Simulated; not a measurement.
# GeC (singlet): inputs that go wrong at distance Ge1–C2 = 2.304 Å

2 inputs are run for GeC (singlet) as typed; the log has to tell whether the result can be used and what must change.

Computed with an electronic-structure code, Gaussian basis. Level: the settings change from run to run.

## Step 1: The geometry

The geometry derives from a PBE0/def2-TZVP stationary point (not a proven minimum). One bond is set to the value named and the two fragments are kept rigid. No spin-orbit coupling is included. The filled d shell of Ge counts as core when cores are frozen.

2 atoms, charge 0, spin multiplicity 1.

Atoms are counted from 1 here; the program's logs count them from 0.

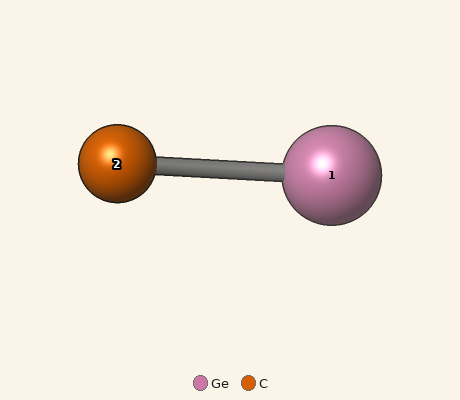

The structure; germanium pink, carbon orange; atoms are numbered from 1 in the order of the file.

As a file:

```csv
atom,x (Å),y (Å),z (Å)
Ge1,0.0000,0.0000,0.0000
C2,0.0000,0.0000,2.3040
```

## Step 2: Attempt 1

Input file in.yaml:

```yaml
crystal:
  periodic: [false, false, false]
  atoms:
    - {symbol: Ge, position_ang: [0.000000, 0.000000, 0.000000]}
    - {symbol: C, position_ang: [0.000000, 0.000000, 2.304000]}
basis:
  gaussian: {orbitals: 6-31G}
correlation: {active_space: {window: {electrons: 2, orbitals: 2}, states: [{multiplicity: 1, irrep: 12, weights: [1]}]}}
accuracy: high
scf: {lower_state_search: off}
```

The run is started by

```
dft run in.yaml --threads 1 --pin off --events-out ev --progress --plain --max-ram 2393MiB
```

The log of the run:

```text
Functional definition: HF
  name "HF"
  cite "Fock, Z. Phys. 61, 126 (1930) doi:10.1007/BF01340294"
  parent pbe
  exchange = exact_x
  correlation = 0
these checks for a lower state are left out or cut short: stability, starts, cluster_reference, orbital_swaps, neighbouring_geometries, increment
618 factors; integrals over basis functions are off by at most 3.7e-9 eV
mean field evaluation 1: about -57486.7470 eV, gradient 7.0e0 eV
mean field evaluation 2: about -57486.7788 eV, gradient 7.2e0 eV
mean field evaluation 4: about -57487.0482 eV, gradient 1.4e0 eV
mean field evaluation 8: about -57487.0819 eV, gradient 4.6e-1 eV
mean field evaluation 16: about -57487.0950 eV, gradient 6.5e-7 eV
mean field -57487.09496520 eV, -2112.6117738186 hartree, gradient 2.5e-8 eV, S^2 0.000000; 0 other end points of the search recorded, 0 dependent functions left out
reference -57487.09496520 eV, -2112.6117738186 hartree; 19, 19 occupied and 19, 19 virtual orbitals, 618 factors
Error: the irrep 12 is not accepted for these orbitals, which take A1, B1, B2, A2, or 1 to 4
```

Wall time 1.1 s (1 thread of AMD EPYC 7R43, shared host).

What is wrong: The run stopped with an error. The symmetry label isn't in the molecule's group. Cure: name an irrep that the log lists.

## Step 3: Attempt 2

Input file in.yaml:

```yaml
crystal:
  periodic: [false, false, false]
  atoms:
    - {symbol: Ge, position_ang: [0.300000, 0.050000, 2.354000]}
    - {symbol: C, position_ang: [0.000000, 0.000000, 2.304000]}
basis:
  gaussian: {orbitals: 6-31G}
magnetization: {spin_polarized: false}
correlation: {method: mp2, electrons: outside_noble_gas}
scf: {lower_state_search: full}
```

The command is unchanged.

The log of the run:

```text
Functional definition: HF
  name "HF"
  cite "Fock, Z. Phys. 61, 126 (1930) doi:10.1007/BF01340294"
  parent pbe
  exchange = exact_x
  correlation = 0
387 factors; integrals over basis functions are off by at most 4.0e-5 eV
mean field evaluation 1: about -55816.1923 eV, gradient 1.2e2 eV
mean field evaluation 2: about -55816.3676 eV, gradient 1.2e2 eV
mean field evaluation 4: about -55825.7451 eV, gradient 9.0e0 eV
mean field evaluation 8: about -55825.8169 eV, gradient 4.1e-4 eV
a density is far from that of the atoms, so the factors are made again for it
445 factors; integrals over basis functions are off by at most 7.9e-6 eV
mean field evaluation 16: about -55825.8176 eV, gradient 2.2e-4 eV
mean field -55825.81762662 eV, -2051.5609576799 hartree, gradient 1.6e-6 eV, S^2 0.000000; 1 other end points of the search recorded, 0 dependent functions left out
15 core orbitals not correlated: weight in the atoms' cores, before any rotation towards them, 0.055 or more for the frozen orbitals, at most 0.010 for the correlated occupied ones
reference -55825.81762662 eV, -2051.5609576799 hartree; 4, 4 occupied and 19, 19 virtual orbitals, 445 factors
second order -1.93255571 eV of doubles, -0.00000000 eV of singles
Total energy: -55827.75018233 eV, -2051.6319777924 hartree
```

Wall time 1.9 s (1 thread of AMD EPYC 7R43, shared host).

What is wrong: The run converged, which proves nothing about the input. One atom lies on top of another. The shortest distance is 0.31 Å, against 2.30 Å in the geometry of step 1. Its energy belongs to another geometry. Fix: restore its position.

## Step 4: Summary

```csv
attempt,level,ended,cause,time
1,"CASSCF(2,2)/6-31G",stopped by an error,the symmetry label isn't in the molecule's group,1.1 s
2,MP2 on RHF/6-31G,converged,one atom lies on top of another,1.9 s
```

1 stopped by an error, 1 converged. The input that converges on a wrong geometry or spin is the dangerous one: no error points at it, so geometry and ⟨S²⟩ have to be checked.
